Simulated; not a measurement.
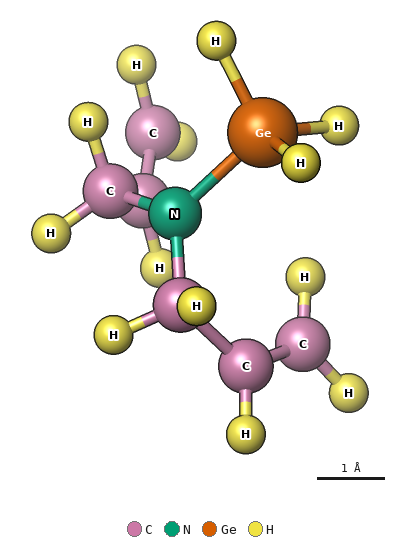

Fig. 1: The structure as given in the input (ball-and-stick view, seen at an oblique angle). Sticks mark near contacts. Bond lengths as drawn: C–C 1.32 to 1.50 Å, C–H 1.08 to 1.10 Å, C–N 1.44 to 1.45 Å, Ge–H 1.54 Å and Ge–N 1.83 Å.

# Molecular dynamics, with input and output: C₆H₁₃GeN (part 1 of 3)

System: C₆H₁₃GeN.
Method: RKS revPBE-d4/def2-SVP.

The geometry comes from this level: PBE0-D4/def2-TZVP.

Input
```yaml
crystal:
  periodic: [false, false, false]
  atoms:
    - {symbol: C, position_ang: [0.984757, -1.574719, -1.375193]}
    - {symbol: C, position_ang: [0.132134, -0.850552, -2.084593]}
    - {symbol: C, position_ang: [-0.886447, 0.113231, -1.545934]}
    - {symbol: N, position_ang: [-0.936479, 0.332697, -0.126248]}
    - {symbol: Ge, position_ang: [-1.654297, -0.925703, 0.999388]}
    - {symbol: C, position_ang: [-0.158188, 1.419394, 0.432214]}
    - {symbol: C, position_ang: [1.251375, 1.072098, 0.810947]}
    - {symbol: C, position_ang: [1.699522, 1.077597, 2.058501]}
    - {symbol: H, position_ang: [1.031772, -1.503307, -0.294611]}
    - {symbol: H, position_ang: [1.667580, -2.265471, -1.855387]}
    - {symbol: H, position_ang: [0.116363, -0.959342, -3.168489]}
    - {symbol: H, position_ang: [-0.741580, 1.084128, -2.042286]}
    - {symbol: H, position_ang: [-1.870790, -0.234171, -1.894780]}
    - {symbol: H, position_ang: [-2.730048, -1.660286, 0.183429]}
    - {symbol: H, position_ang: [-0.639045, -1.949949, 1.550465]}
    - {symbol: H, position_ang: [-2.258512, -0.153823, 2.187180]}
    - {symbol: H, position_ang: [-0.670899, 1.803201, 1.323062]}
    - {symbol: H, position_ang: [-0.148465, 2.239676, -0.298571]}
    - {symbol: H, position_ang: [1.912285, 0.780277, -0.001262]}
    - {symbol: H, position_ang: [2.720011, 0.805946, 2.303124]}
    - {symbol: H, position_ang: [1.054353, 1.359778, 2.886146]}
basis:
  gaussian: {orbitals: def2-SVP}
hamiltonian: {xc: {name: revPBE}, dispersion: d4}
md: {timestep: 1 fs, n_steps: 20, ensemble: nvt_langevin, temperature: 700, initial_velocities: maxwell_boltzmann, friction: 0.01, seed: 46}
```

Machine: 4 CPU threads, shared host.

Run as:
```bash
dft run in.yaml --threads 4 --pin off --events-out ev --progress --plain --max-ram 46080MiB --backend cuda --devices 0, --max-vram 37GiB
```

Log
```
Functional definition: revPBE
  name "revPBE"
  cite "Zhang & Yang, Phys. Rev. Lett. 80, 890 (1998) doi:10.1103/PhysRevLett.80.890"
  cite "Perdew, Burke & Ernzerhof, Phys. Rev. Lett. 77, 3865 (1996) doi:10.1103/PhysRevLett.77.3865"
  parameter kappa = 1.245
  parameter beta = 0.06672455060314922
  exchange = pbe_x(kappa = kappa, mu = beta*pi^2/3)
  correlation = pbe_c(beta = beta)
2225 factors; their error is unknown
mean field evaluation 1: about -64404.9144 eV, gradient 7.9e1 eV
mean field evaluation 2: about -64366.3356 eV, gradient 1.5e2 eV
mean field evaluation 4: about -64420.5375 eV, gradient 1.1e1 eV
mean field evaluation 8: about -64420.8671 eV, gradient 3.4e-1 eV
mean field evaluation 16: about -64420.7354 eV, gradient 3.4e-3 eV
mean field -64420.73543220 eV, -2367.4183611905 hartree, gradient 2.4e-5 eV, S^2 0.000000; 0 other end points of the search recorded, 0 dependent functions left out
the calculation of the forces begins
reference -64420.73548818 eV, -2367.4183632479 hartree; 44, 44 occupied and 151, 151 virtual orbitals, 2225 factors
md step     0: t =     0.00 fs  T =   666.7 K  F+E_penalty+E_count = -64422.48735550 eV  E_kin = 1.809640 eV  (34 SCF iters)
these checks for a lower state are left out or cut short: starts, cluster_reference, orbital_swaps, neighbouring_geometries, increment
2225 factors; their error is unknown
mean field -64420.58835801 eV, -2367.4129563139 hartree, gradient 1.2e-5 eV, S^2 0.000000; 0 other end points of the search recorded, 0 dependent functions left out
[... from here on the field's lines of each further geometry are left out, up to the last ...]
md step     1: t =     1.00 fs  T =   586.8 K  F+E_penalty+E_count = -64422.34135494 eV  E_kin = 1.592852 eV  (32 SCF iters, 5 dispersion substeps)
md step     2: t =     2.00 fs  T =   463.3 K  F+E_penalty+E_count = -64422.01276567 eV  E_kin = 1.257642 eV  (33 SCF iters, 5 dispersion substeps)
md step     3: t =     3.00 fs  T =   332.4 K  F+E_penalty+E_count = -64421.72623609 eV  E_kin = 0.902221 eV  (33 SCF iters, 5 dispersion substeps)
md step     4: t =     4.00 fs  T =   285.3 K  F+E_penalty+E_count = -64421.61099815 eV  E_kin = 0.774444 eV  (33 SCF iters, 5 dispersion substeps)
md step     5: t =     5.00 fs  T =   318.3 K  F+E_penalty+E_count = -64421.66376581 eV  E_kin = 0.863942 eV  (33 SCF iters, 5 dispersion substeps)
md step     6: t =     6.00 fs  T =   341.7 K  F+E_penalty+E_count = -64421.77031672 eV  E_kin = 0.927598 eV  (33 SCF iters, 5 dispersion substeps)
md step     7: t =     7.00 fs  T =   364.7 K  F+E_penalty+E_count = -64421.74013370 eV  E_kin = 0.989853 eV  (33 SCF iters, 5 dispersion substeps)
md step     8: t =     8.00 fs  T =   294.8 K  F+E_penalty+E_count = -64421.53589347 eV  E_kin = 0.800348 eV  (33 SCF iters, 5 dispersion substeps)
md step     9: t =     9.00 fs  T =   278.4 K  F+E_penalty+E_count = -64421.48645227 eV  E_kin = 0.755581 eV  (33 SCF iters, 5 dispersion substeps)
md step    10: t =    10.00 fs  T =   371.4 K  F+E_penalty+E_count = -64421.70499445 eV  E_kin = 1.008015 eV  (33 SCF iters, 5 dispersion substeps)
md step    11: t =    11.00 fs  T =   432.7 K  F+E_penalty+E_count = -64421.83882902 eV  E_kin = 1.174665 eV  (32 SCF iters, 5 dispersion substeps)
md step    12: t =    12.00 fs  T =   400.0 K  F+E_penalty+E_count = -64421.73683500 eV  E_kin = 1.085701 eV  (33 SCF iters, 5 dispersion substeps)
md step    13: t =    13.00 fs  T =   367.7 K  F+E_penalty+E_count = -64421.59485211 eV  E_kin = 0.998193 eV  (33 SCF iters, 5 dispersion substeps)
md step    14: t =    14.00 fs  T =   384.7 K  F+E_penalty+E_count = -64421.56610059 eV  E_kin = 1.044311 eV  (33 SCF iters, 5 dispersion substeps)
md step    15: t =    15.00 fs  T =   424.0 K  F+E_penalty+E_count = -64421.67541418 eV  E_kin = 1.151046 eV  (33 SCF iters, 5 dispersion substeps)
md step    16: t =    16.00 fs  T =   488.8 K  F+E_penalty+E_count = -64421.84091338 eV  E_kin = 1.326790 eV  (33 SCF iters, 5 dispersion substeps)
md step    17: t =    17.00 fs  T =   504.8 K  F+E_penalty+E_count = -64421.93818713 eV  E_kin = 1.370392 eV  (32 SCF iters, 5 dispersion substeps)
md step    18: t =    18.00 fs  T =   440.4 K  F+E_penalty+E_count = -64421.85250226 eV  E_kin = 1.195358 eV  (33 SCF iters, 5 dispersion substeps)
md step    19: t =    19.00 fs  T =   334.3 K  F+E_penalty+E_count = -64421.59438632 eV  E_kin = 0.907468 eV  (33 SCF iters, 5 dispersion substeps)
the calculation of the forces begins
reference -64419.68854460 eV, -2367.3798887807 hartree; 44, 44 occupied and 151, 151 virtual orbitals, 2225 factors
2225 factors; their error is unknown
mean field -64419.68848899 eV, -2367.3798867374 hartree, gradient 3.5e-5 eV, S^2 0.000000; 1 other end points of the search recorded, 0 dependent functions left out
the calculation of the forces begins
reference -64419.68854460 eV, -2367.3798887807 hartree; 44, 44 occupied and 151, 151 virtual orbitals, 2225 factors
md step    20: t =    20.00 fs  T =   275.7 K  F+E_penalty+E_count = -64421.39981967 eV  E_kin = 0.748253 eV  (34 SCF iters, 5 dispersion substeps)
```

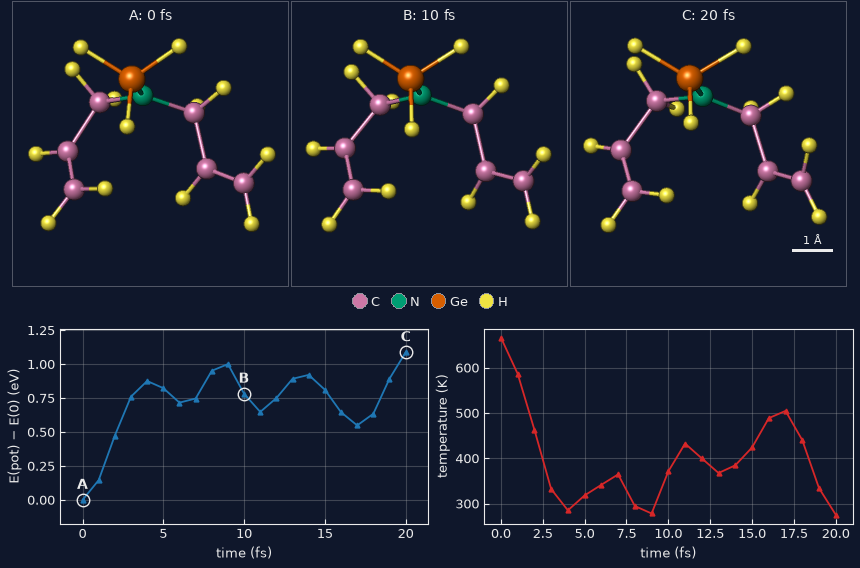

Fig. 2: Frames of the molecular dynamics (ball-and-stick, seen at a tilt) above the curves, on which the letters mark them. The trajectory kept here has 21 frames over 20 fs. The temperature starts at 667 K, ranges from 276 to 667 K and averages 402 K over the second half. The potential energy ends 1.088 eV above its first value. After an unweighted best fit of the last frame on the first, the root-mean-square displacement is 0.22 Å, and H21 has moved furthest (0.52 Å).

```
Total energy: -64421.39987527 eV, -2367.4427790229 hartree
Atom 0 at     1.060218    -1.499171    -1.431306 Å, force    -0.061851     0.034888    -0.289036 eV/Å
Atom 1 at     0.072679    -0.963554    -2.139034 Å, force    -1.161435     2.000457     4.840219 eV/Å
Atom 2 at    -0.948876     0.077633    -1.568670 Å, force     1.997086     0.746841     0.922484 eV/Å
Atom 3 at    -0.923718     0.354735    -0.102711 Å, force    -0.862725    -1.835564    -1.232125 eV/Å
Atom 4 at    -1.649099    -0.965627     1.062399 Å, force    -0.653707     1.653842    -0.249116 eV/Å
Atom 5 at    -0.132629     1.456517     0.311931 Å, force     0.746311     1.347396     0.215391 eV/Å
Atom 6 at     1.302115     1.217273     0.786025 Å, force     0.246654    -0.204902    -2.024337 eV/Å
Atom 7 at     1.610161     1.144523     2.072407 Å, force    -1.383914     0.130433    -0.458258 eV/Å
Atom 8 at     1.281058    -1.275050    -0.410571 Å, force    -0.241986     0.428522     1.255800 eV/Å
Atom 9 at     1.773004    -2.161858    -1.852973 Å, force     0.950774    -1.021502    -0.918972 eV/Å
Atom 10 at    -0.127032    -1.080697    -3.110457 Å, force    -0.439082    -1.150524    -4.655758 eV/Å
Atom 11 at    -0.533377     1.059240    -1.991324 Å, force    -0.965576    -0.700993    -0.194357 eV/Å
Atom 12 at    -1.987215    -0.123680    -1.898508 Å, force     0.002879    -0.015788    -0.270741 eV/Å
Atom 13 at    -2.751517    -1.798171     0.204208 Å, force     0.708915     0.594151     0.601716 eV/Å
Atom 14 at    -0.651763    -1.867802     1.785090 Å, force     0.339349    -0.447088     0.062136 eV/Å
Atom 15 at    -2.183851     0.088212     2.173671 Å, force    -0.052140    -0.842717    -0.393562 eV/Å
Atom 16 at    -0.525892     2.063511     1.147661 Å, force    -0.904511    -0.303597     0.473923 eV/Å
Atom 17 at    -0.187698     2.235457    -0.512250 Å, force     0.484268    -0.507176     0.239815 eV/Å
Atom 18 at     2.070107     1.065545     0.014231 Å, force     0.213719     0.204203    -0.225581 eV/Å
Atom 19 at     2.570967     1.101339     2.499312 Å, force     1.606932    -0.400846     0.707638 eV/Å
Atom 20 at     0.706446     1.150638     2.645944 Å, force    -0.569959     0.289965     1.592720 eV/Å
Dipole moment:     0.001414    -0.042079    -0.139286 e Å
```

Trajectory as extended XYZ (Å, eV, eV/Å), 21 frames, from step=0 to step=20
```
21
Properties=species:S:1:pos:R:3:forces:R:3 step=0 time_fs=0.0 energy=-64422.48735 temperature=666.7
C     0.9848   -1.5747   -1.3752    0.4296  -0.3700   0.3856
C     0.1321   -0.8506   -2.0846   -0.4948   0.4786  -0.2791
C    -0.8864    0.1132   -1.5459    0.0950  -0.1108   0.0842
N    -0.9365    0.3327   -0.1262   -0.0645   0.0770  -0.0453
Ge   -1.6543   -0.9257    0.9994   -0.0968  -0.2245   0.2012
C    -0.1582    1.4194    0.4322    0.0632  -0.1129   0.0084
C     1.2514    1.0721    0.8109   -0.3519   0.0671  -0.6513
C     1.6995    1.0776    2.0585    0.2545  -0.0211   0.6257
H     1.0318   -1.5033   -0.2946    0.0300   0.0370   0.5861
H     1.6676   -2.2655   -1.8554    0.4061  -0.4067  -0.2634
H     0.1164   -0.9593   -3.1685   -0.0190  -0.0529  -0.5975
H    -0.7416    1.0841   -2.0423    0.0357   0.4704  -0.2668
H    -1.8708   -0.2342   -1.8948   -0.4953  -0.1490  -0.2167
H    -2.7300   -1.6603    0.1834   -0.1698  -0.1129  -0.1377
H    -0.6390   -1.9499    1.5505    0.1559  -0.1805   0.1066
H    -2.2585   -0.1538    2.1872   -0.0976   0.1267   0.1936
H    -0.6709    1.8032    1.3231   -0.2550   0.2257   0.4281
H    -0.1485    2.2397   -0.2986   -0.0036   0.4121  -0.3546
H     1.9123    0.7803   -0.0013    0.3357  -0.1484  -0.4508
H     2.7200    0.8059    2.3031    0.5930  -0.1656   0.1643
H     1.0544    1.3598    2.8861   -0.3501   0.1606   0.4794
21
Properties=species:S:1:pos:R:3:forces:R:3 step=1 time_fs=1.0 energy=-64422.34135 temperature=586.8
C     0.9783   -1.5645   -1.3842    1.6418  -1.2824   0.5944
C     0.1286   -0.8560   -2.0731   -1.2221   0.7960  -3.1373
C    -0.8752    0.1079   -1.5391   -0.1814  -0.3383   0.1063
N    -0.9400    0.3280   -0.1276    0.2111   0.3067   0.0960
Ge   -1.6543   -0.9286    1.0014   -0.3392   0.1238   0.4535
C    -0.1535    1.4282    0.4264   -0.5019  -0.4436   0.4623
C     1.2606    1.0757    0.8088   -0.8624   0.2362  -1.1885
C     1.6863    1.0848    2.0564    1.7188  -0.4462   1.3993
H     1.0515   -1.4743   -0.3177    0.0526   0.0611   1.0382
H     1.6860   -2.2421   -1.8656    0.1531  -0.2739  -0.1474
H     0.0926   -0.9941   -3.2260    0.0208   0.2441   1.4396
H    -0.7674    1.0622   -2.0432    0.2953   0.9735  -0.4599
H    -1.8492   -0.2214   -1.9037   -0.8436  -0.3878  -0.2420
H    -2.7316   -1.6755    0.1879   -0.0981  -0.0707  -0.0693
H    -0.6186   -1.9231    1.5512    0.1760  -0.2611   0.1799
H    -2.2677   -0.1097    2.1949    0.0827  -0.1807  -0.1547
H    -0.7153    1.7848    1.3268    0.3018   0.2306  -0.1510
H    -0.1393    2.2200   -0.3327   -0.0518   0.5360  -0.2314
H     1.9121    0.8043   -0.0281    0.2675  -0.1133  -0.1174
H     2.7383    0.7956    2.3062   -0.4541   0.1461  -0.0801
H     1.0629    1.3489    2.9125   -0.3670   0.1437   0.2094
21
Properties=species:S:1:pos:R:3:forces:R:3 step=2 time_fs=2.0 energy=-64422.01277 temperature=463.3
C     0.9730   -1.5545   -1.3924    2.9275  -2.2052   1.0618
C     0.1234   -0.8612   -2.0638   -1.8802   1.1241  -4.8953
C    -0.8647    0.1024   -1.5322   -0.6722  -0.3875  -0.0874
N    -0.9437    0.3227   -0.1294    0.4699   0.5384   0.2619
Ge   -1.6544   -0.9317    1.0034   -0.5531   0.3858   0.6230
C    -0.1501    1.4364    0.4210   -0.9561  -0.6489   0.6675
C     1.2697    1.0809    0.8059   -1.3191   0.3741  -1.6512
C     1.6743    1.0918    2.0547    2.6012  -0.7089   2.0988
H     1.0675   -1.4456   -0.3285    0.0634   0.0453   1.0298
H     1.7085   -2.2242   -1.8780   -0.2353  -0.0154   0.0708
H     0.0701   -1.0219   -3.2687    0.0702   0.4423   2.4672
H    -0.7875    1.0490   -2.0444    0.4765   1.1924  -0.5326
H    -1.8378   -0.2113   -1.9141   -0.8949  -0.5033  -0.1808
H    -2.7365   -1.6881    0.1900    0.0032  -0.0188   0.0179
H    -0.5982   -1.8985    1.5548    0.1651  -0.3107   0.2293
H    -2.2769   -0.0669    2.1988    0.2251  -0.4447  -0.4128
H    -0.7560    1.7696    1.3279    0.7811   0.2723  -0.5926
H    -0.1289    2.2055   -0.3674   -0.1147   0.5073  -0.0014
H     1.9111    0.8279   -0.0544    0.2114  -0.0851   0.1982
H     2.7487    0.7897    2.3100   -1.0696   0.3466  -0.2226
H     1.0657    1.3395    2.9375   -0.2992   0.0998  -0.1496
```

Timing: the run behind this (21 atoms in its input) took 27 s of wall time on one NVIDIA H100 GPU, with 4 threads of AMD EPYC 7R13. The machine and GPU were shared, and the program was a development build.
